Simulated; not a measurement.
# Atomic motion in the optical modes of ZnGeP₂

ZnGeP₂, tetragonal, space group P4̄m2 (No. 115), a = 3.770 Å and c = 5.392 Å. The arrows show how the atoms move in one of the vibrations at the zone centre; half a period later all arrows turn round. Modes computed with LDA by linear response (a plane-wave cutoff of 420 eV and 8 × 8 × 6 k-points), at the computed lattice constants.

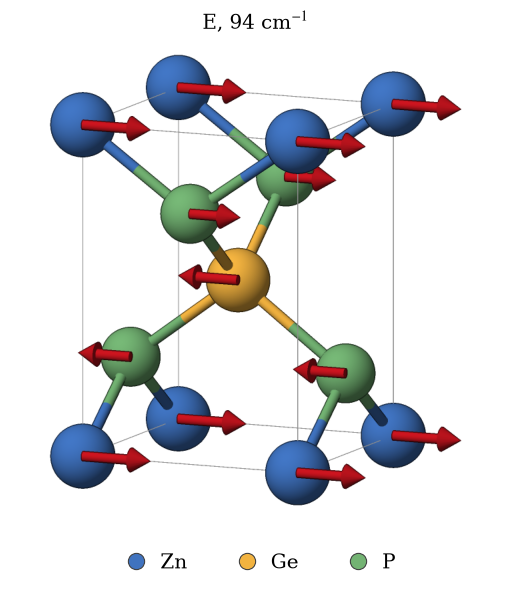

The E mode at 94 cm⁻¹ is twofold, so the motion can also point elsewhere; in it Zn has 41 % of the kinetic energy.

The structure is taken as given: this run doesn't tell whether it is the form that the compound takes at room conditions.

The run (DFPT phonons, LDA, ZnGeP2, 4 atoms, k-mesh 8×8×6, cutoff 420 eV) took 71 s on 4 threads of AMD EPYC 9R14 (Zen 4), shared host.
